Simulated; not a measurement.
## Single-point calculation, with input and output: Al$_{3}$Cu

- system: Al$_{3}$Cu (P4/mmm, 4 atoms in the cell)
- method: DFT PBE, scalar-relativistic, plane waves, PAW, no spin polarisation

The structure derives from a Materials Project entry. It belongs to a series of runs on one base structure; here: mixing history: 1 steps.

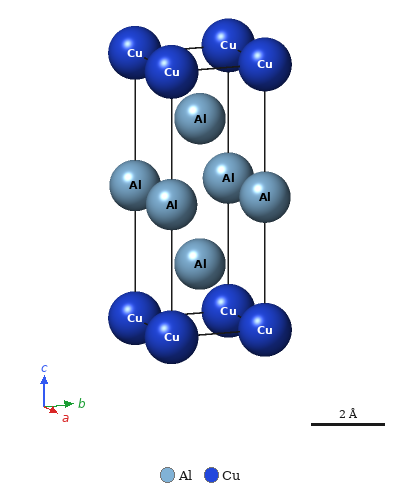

**Figure 1.** The structure as given in the input (spheres-only view of the cell of the calculation, seen slightly off an axis).

### Summary

- outcome: converged
- space group (tolerance 0.01 Å): P4/mmm (123)
- electrons treated: 28
- free energy: −8238.0168 eV
- Fermi energy: 10.433 eV
- gap on the k-point mesh: none (metallic)
- pressure: 3.84 GPa
- largest force (length of the vector): 0.079 eV/Å
- hardware: 1 thread of Intel Xeon @ 2.50GHz (Skylake/Cascade Lake), 189 GiB of memory available, shared host
- wall time: 30 s
- peak memory: 0.43 GiB

### Input
```yaml
crystal:
  lattice:
    - [2.7784054294, 0.0, 0.0]
    - [0.0, 2.7784054294, 0.0]
    - [0.0, 0.0, 7.51340341]
  atoms:
    - { symbol: Al, position: [0.0, 0.0, 0.5] }
    - { symbol: Al, position: [0.5, 0.5, 0.22611551] }
    - { symbol: Al, position: [0.5, 0.5, 0.77388449] }
    - { symbol: Cu, position: [0.0, 0.0, 0.0] }
basis:
  ecutwfc: 420
kpoints:
  mp_grid: { grid: [16, 16, 6] }
hamiltonian:
  xc: pbe
scf:
  occupations: { method: gaussian, width: 0.1 }
  mixing: { ndim: 1, algorithm: broyden }
  max_iter: 120
  lower_state_search: "off"
  initial_density: { chi_scale: 0, normalization: atom }
output:
  forces: true
  stress: true
  eigenvalues: true
```

Run as:
```bash
dft run input.yaml --threads 1 --pin off --max-ram 2560MiB --backend cpu --events-out ev --progress --plain --runs-dir out
```

### What the program printed
```
Engine: dft, x86_64-unknown-linux-gnu
Pseudopotentials: kind: paw
Pseudopotential: Al, paw, valence charge 3, recommended cutoff 420 eV (normal), Al.paw
Pseudopotential: Cu, paw, valence charge 19, recommended cutoff 420 eV (normal), Cu.paw
Functional definition: PBE
  parameter kappa = 0.804
  parameter beta = 0.06672455060314922
  exchange = pbe_x(kappa = kappa, mu = beta*pi^2/3)
  correlation = pbe_c(beta = beta)
Crystal: 4 atoms, lattice volume = 58.000 Å³
Basis set: ecut = 420 eV, 1157 PW (Γ), exchange–correlation on 40×40×108 points (8 copies of the dense FFT grid, shifted against one another)
Bands: 18, of which v1, the nominal top of the filled ones, is band 14 counted from 1 (13 counted from 0)
Symmetry: 16 space group operations
Space group: P4/mmm (ITA 123), of the structure as read, at distance tolerance 3.9e-5 Å
k-points: 180 of 1536
Non-local potential: Al, projectors of the file, l = 0: 2, l = 1: 2, l = 2: 1
Non-local potential: Cu, projectors of the file, l = 0: 3, l = 1: 2, l = 2: 3, l = 3: 1
PAW form: soft (Blöchl's): semilocal exchange-correlation on the pseudo side does not see the compensation charge
PAW one-centre angular grid: Al, 110 points (default); XC on 64 Gauss nodes
PAW one-centre angular grid: Cu, 590 points (default); XC on 64 Gauss nodes
Initial density: superposition of atomic densities (neutral atoms: chi_scale 0, normalization atom)
Initial wavefunctions: pseudopotential atomic-orbital guess
Functional: x = pbe(κ = 0.804, μ = 0.2195149727645171), c = pbe(β = 0.06672455060314922)
SCF iter   1: F=—  HF=-8241.028077 eV  |F-HF|=—  |Δ(HF+E_count)|=         —  Δρ=2.85e-1  dr2=4.35e1  ethr=3.10e-3  ⟨swp⟩=6.1  Hψ=17114  notcnv=0
preconditioner: auto → Kerker (q_TF=auto, 2.416 Å⁻¹)  [metal: Δε(μ)=0.028 eV  Ē_g=6.240 eV  σ=0.100 eV  W_gap=0.15  n_scr=16 (ndim 1)  ℏωp=21.8 eV  f_vac=0.000  D(μ)=1.80/eV (n_scr^D=8)]
SCF iter   2: F=—  HF=-8246.124598 eV  |F-HF|=—  |Δ(HF+E_count)|=    5.10e0  Δρ=2.57e-1  dr2=2.17e1  ethr=3.10e-3  ⟨swp⟩=4.0  Hψ=12494  notcnv=0  defer=32  κ⁻¹=1.0e0(r=1)
SCF iter   3: F=—  HF=-8237.992114 eV  |F-HF|=—  |Δ(HF+E_count)|=    8.13e0  Δρ=1.50e-2  dr2=1.14e-1  ethr=3.10e-3  ⟨swp⟩=3.9  Hψ=10324  notcnv=0  defer=51  κ⁻¹=1.0e0(r=1)
SCF iter   4: F=—  HF=-8238.027240 eV  |F-HF|=—  |Δ(HF+E_count)|=   3.51e-2  Δρ=2.01e-2  dr2=1.80e-1  ethr=4.08e-4  ⟨swp⟩=2.0  Hψ=6434  notcnv=0  defer=48  κ⁻¹=1.0e0(r=1)
SCF iter   5: F=—  HF=-8238.023255 eV  |F-HF|=—  |Δ(HF+E_count)|=   3.98e-3  Δρ=1.44e-2  dr2=1.00e-1  ethr=4.08e-4  ⟨swp⟩=1.7  Hψ=4605  notcnv=0  defer=48  κ⁻¹=1.0e0(r=1)
SCF iter   6: F=—  HF=-8238.028535 eV  |F-HF|=—  |Δ(HF+E_count)|=   5.28e-3  Δρ=1.24e-2  dr2=7.61e-2  ethr=3.59e-4  ⟨swp⟩=1.0  Hψ=3190  notcnv=0  defer=48  κ⁻¹=1.0e0(r=1)
SCF iter   7: F=—  HF=-8238.029724 eV  |F-HF|=—  |Δ(HF+E_count)|=   1.19e-3  Δρ=1.38e-2  dr2=6.80e-2  ethr=2.72e-4  ⟨swp⟩=2.2  Hψ=5517  notcnv=0  defer=48  κ⁻¹=1.0e0(r=1)
SCF iter   8: F=—  HF=-8238.019529 eV  |F-HF|=—  |Δ(HF+E_count)|=   1.02e-2  Δρ=5.13e-3  dr2=1.38e-2  ethr=2.43e-4  ⟨swp⟩=2.0  Hψ=6709  notcnv=0  defer=49  κ⁻¹=1.0e0(r=1)
SCF iter   9: F=—  HF=-8238.017406 eV  |F-HF|=—  |Δ(HF+E_count)|=   2.12e-3  Δρ=1.96e-3  dr2=2.48e-3  ethr=4.92e-5  ⟨swp⟩=1.1  Hψ=3203  notcnv=0  defer=49  κ⁻¹=1.0e0(r=1)
SCF iter  10: F=—  HF=-8238.016826 eV  |F-HF|=—  |Δ(HF+E_count)|=   5.80e-4  Δρ=5.95e-4  dr2=1.46e-4  ethr=8.84e-6  ⟨swp⟩=2.3  Hψ=4592  notcnv=0  defer=49  κ⁻¹=1.0e0(r=1)
SCF iter  11: F=—  HF=-8238.016842 eV  |F-HF|=—  |Δ(HF+E_count)|=   1.63e-5  Δρ=4.34e-4  dr2=8.42e-5  ethr=5.23e-7  ⟨swp⟩=1.0  Hψ=3191  notcnv=0  defer=49  κ⁻¹=1.0e0(r=1)
SCF iter  12: F=—  HF=-8238.016800 eV  |F-HF|=—  |Δ(HF+E_count)|=   4.20e-5  Δρ=2.61e-4  dr2=1.61e-5  ethr=3.01e-7  ⟨swp⟩=2.0  Hψ=4558  notcnv=0  defer=49  κ⁻¹=1.0e0(r=1)
SCF iter  13: F=—  HF=-8238.016812 eV  |F-HF|=—  |Δ(HF+E_count)|=   1.25e-5  Δρ=9.39e-5  dr2=4.91e-6  ethr=5.74e-8  ⟨swp⟩=2.0  Hψ=4862  notcnv=0  defer=49  κ⁻¹=1.0e0(r=1)
SCF iter  14: F=—  HF=-8238.016811 eV  |F-HF|=—  |Δ(HF+E_count)|=   1.58e-6  Δρ=9.27e-5  dr2=2.82e-6  ethr=1.75e-8  ⟨swp⟩=2.0  Hψ=4544  notcnv=0  defer=49  κ⁻¹=1.0e0(r=1)
SCF iter  15: F=—  HF=-8238.016812 eV  |F-HF|=—  |Δ(HF+E_count)|=   7.95e-7  Δρ=6.72e-5  dr2=1.79e-6  ethr=1.01e-8  ⟨swp⟩=1.0  Hψ=3190  notcnv=0  defer=49  κ⁻¹=1.0e0(r=1)
SCF iter  16: F=—  HF=-8238.016812 eV  |F-HF|=—  |Δ(HF+E_count)|=   1.86e-7  Δρ=4.08e-5  dr2=5.18e-7  ethr=6.39e-9  ⟨swp⟩=2.0  Hψ=4557  notcnv=0  defer=49  κ⁻¹=1.0e0(r=1)
SCF iter  17: F=—  HF=-8238.016812 eV  |F-HF|=—  |Δ(HF+E_count)|=   2.12e-7  Δρ=1.42e-5  dr2=1.21e-7  ethr=1.85e-9  ⟨swp⟩=2.0  Hψ=4180  notcnv=0  defer=49  κ⁻¹=1.0e0(r=1)
SCF iter  18: F=-8238.016812 eV  HF=-8238.016812 eV  |F-HF|=4.62e-8  |Δ(HF+E_count)|=   2.03e-8  Δρ=1.12e-5  dr2=6.67e-8  ethr=3.57e-10  ⟨swp⟩=4.7  Hψ=10541  notcnv=0
SCF 1 converged in 18 iterations: F = -8238.016812 eV  dr2 = 6.67e-8
  greatest PAW one-centre occupation: 1.000 electrons in one spin orbital (limit 2), on the Cu atom at site 3 (counted from 0), in its partial waves of l = 0
```

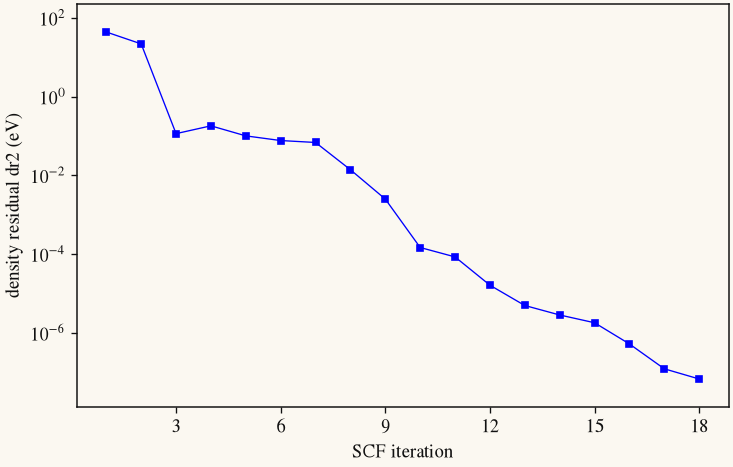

**Figure 2.** Convergence of the self-consistent field: density residual dr2 against the SCF iteration. The residual falls almost steadily, with no more than small rises.

```
SCF converged after 18 iterations
Stability not checked: this state was not tested for a lower state beside it, because the mixer in use, unlike msr1, does not test its closes by its own steps (another_mixer; see scf.mixing.algorithm and scf.lower_state_search)
Free energy (F): -8238.016812 eV
Harris-Foulkes:  -8238.016812 eV  (|F-HF|=4.62e-8)
Internal energy: -8238.007264 eV  (E = F + TS)
E sigma→0 (E₀):  -8238.012038 eV
Entropy (-TS):   -0.009548 eV (-2.387 meV/atom)
Fermi energy:    10.433059 eV
--- Per-component energies (eV) ---
  E_band       = -445.880230
  E_kinetic    = 371.095438
  E_local      = -7461.278517  (includes V_loc(G=0)·N_el)
  E_nonlocal   = 417.409462
  E_hartree    = 3444.841621
  E_xc         = -210.607822
  E_vxc        = -204.909697  (∫ρ·V_xc dr)
  E_paw        = -3062.315856  (= ΣΔE_a)
  E_vpaw       = -457.895282  (= ΣTr[D̂ρ^β])
  E_aug_tail   = 0.000288  (compensation charges beyond the density's cutoff)
  E_ewald      = -1737.151879
  E_smearing   = -0.009548  (= −TS)
  E_closure    = 0.000000  (closes the sum)
  Σ components = -8238.016812   (vs F -8238.016812, Δ=0.00e0)
--- Forces (eV/Å), atoms counted from 1 ---
  atom   1  Al    -0.00000000     0.00000000     0.00000000
  atom   2  Al     0.00000000     0.00000000    -0.07874197
  atom   3  Al     0.00000000     0.00000000     0.07874197
  atom   4  Cu     0.00000000    -0.00000000     0.00000000
  max |Σ_I F_I| component: 1.11e-31 eV/Å
--- Stress (GPa, compression-positive) ---
        3.518768       0.000000       0.000000
        0.000000       3.518768       0.000000
        0.000000       0.000000       4.494944
  P = ⅓ Tr σ = 3.8442 GPa (38.442 kbar)
--- Band table (eV; the first three rows and the last of 180) ---
  k-point 0: bands = ["-103.1631", "-60.5691", "-60.4907", "-60.4907", "-0.8663", "1.5788", "1.9365", "5.9848", "6.0744", "6.8812", "6.8812", "7.2747", "8.7133", "11.1362", "16.6403", "16.9893", "16.9893", "18.2800"]
  k-point 1: bands = ["-103.1631", "-60.5691", "-60.4907", "-60.4907", "-0.7936", "0.9564", "2.6818", "5.9848", "5.9957", "6.8811", "6.8811", "7.2747", "8.0687", "11.9784", "16.6369", "17.0581", "17.0581", "18.2615"]
  k-point 2: bands = ["-103.1631", "-60.5691", "-60.4907", "-60.4907", "-0.5780", "0.3203", "3.6734", "5.6188", "5.9849", "6.8811", "6.8811", "7.2398", "7.2747", "13.5271", "16.6299", "17.2594", "17.2594", "17.6183"]
  k-point 179: bands = ["-103.1605", "-60.5657", "-60.5093", "-60.5093", "5.1302", "5.8081", "5.8081", "6.6400", "7.6521", "8.6191", "8.6191", "8.6581", "8.6581", "9.7691", "9.7911", "11.0430", "12.0900", "13.7057"]
```

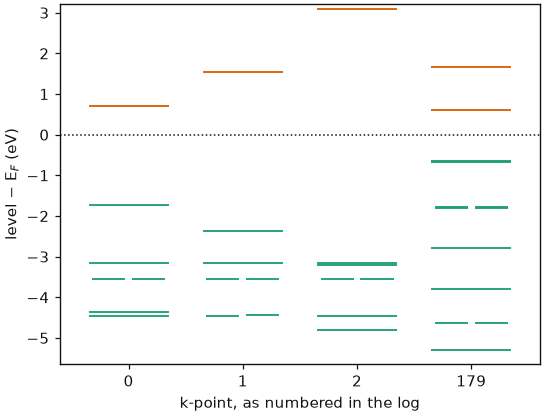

**Figure 3.** Kohn–Sham levels near the Fermi level (dotted) at the few k-points that the log prints; levels within 0.02 eV of each other stand side by side. The system is metallic on the full mesh.
